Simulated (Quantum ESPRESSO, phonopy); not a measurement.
## ZnSe: free energy at 300 K against volume, fitted and tested on a withheld row

System: ZnSe, 1 Zn and 1 Se in the cell, space group F-43m. From the study “Grüneisen parameters and expansion of ZnSe (F-43m)”.

Method: DFT PBE, scalar-relativistic, plane waves, GBRV ultrasoft pseudopotentials (Quantum ESPRESSO 7.5). Settings shared by all rows: cutoff 45 Ry. The q-mesh is coarse, and the expansion can converge slowly with it. The printed pressures lie 0.26 GPa below −dE/dV of the same runs on average, in a series that spans 4.8 GPa: energy and stress disagree, as they do when the basis is incomplete, so the pressures are not converged.

The table, with one value held back:

```
volume (Å³/atom)  free energy at 300 K (meV/atom)
            22.8                             8.09
          23.153                             3.59
          23.505                                ?
          23.858                             0.49
           24.21                             1.62
          24.563                             4.28
          24.916                             8.38
```

**Question.** Fit the rows given and predict the free energy at 300 K at volume = 23.505 Å³/atom.

**Law.** Energy against volume follows the Birch–Murnaghan form, which is a polynomial in the Eulerian strain: third order, a cubic in t = (V/23.858)^(−2/3) − 1. In symbols, E = c0 + c1 t + c2 t² + c3 t³, with free energy at 300 K in meV/atom.

**Fit.** Least squares on 6 rows gives c0 = 0.50724, c1 = -27.9313, c2 = 8828.62 and c3 = 4245.81.

```
volume (Å³/atom)           t  computed    fit  computed − fit
            22.8    0.030701      8.09  8.094          -0.004
          23.153    0.020198      3.59  3.580           0.010
          23.858           0      0.49  0.507          -0.017
           24.21  -0.0097166      1.62  1.608           0.012
          24.563   -0.019227      4.28  4.278           0.002
          24.916   -0.028513      8.38  8.383          -0.003
```

The slope vanishes at t = 0.00158, so the minimum lies at V = 23.858 × (1 + t)^(−3/2) = 23.8 Å³/atom. There B = V d²E/dV² = (4/9)(1 + t)² (d²E/dt²) / V = 53.1 GPa.

**Prediction.** At volume = 23.505 Å³/atom, t = 0.0099872, so the law predicts 1.113 meV/atom. The computed value is 1.10 meV/atom, 0.013 below the prediction. The row lies between fitted rows, so this is an interpolation. The miss is 1.3 times the rms residual of the fit, 0.010.

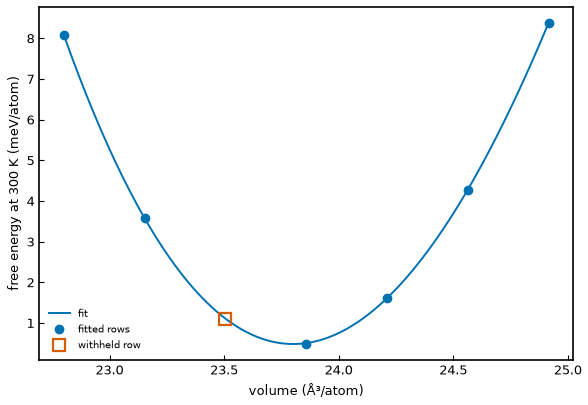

The rows, the fitted law and the withheld row.

Wall times in the study that this comes from, which may hold more runs than are used here (PBE, ZnSe, cutoff 45 Ry), on shared hosts:

| program | run | atoms | k-mesh | supercell | hardware | runs | wall time |
| --- | --- | --- | --- | --- | --- | --- | --- |
| Quantum ESPRESSO's pw.x | SCF | 2 | 6×6×6 | – | 8 MPI ranks of Arm Neoverse N1 | 1 | 4 s |
| Quantum ESPRESSO's pw.x | cell relaxation | 2 | 8×8×8 | – | 8 MPI ranks of Arm Neoverse N1 | 1 | 32 s |
| Quantum ESPRESSO's pw.x | SCF | 2 | 8×8×8 | – | 8 MPI ranks of Arm Neoverse N1 | 7 | 7.4 to 8.5 s each |
| Quantum ESPRESSO's ph.x | phonons by linear response | 2 | 8×8×8 | – | 8 MPI ranks of Arm Neoverse N1 | 7 | 3 to 3.3 min each |
| Quantum ESPRESSO's pw.x | SCF | 16 in the unit cell | 3×3×3 | 2×2×2 | 4 MPI ranks of Arm Neoverse N1 | 8 | 6.7 to 8.1 min each |

Each time is that of one step. Some steps read the files of earlier runs, which need not all be listed here.

[Logs are printed without paths, hosts, clocks, repeated set-up lines and the standing remarks that a program may print on its own settings, such as how far it seeks lower states.]

[Hosts, paths, dates, database ids (printed as entryN), source tags and the programs' standing remarks are cut or masked in the printed files.]

[A step with changed settings may run another functional than the one named; its input shows which.]
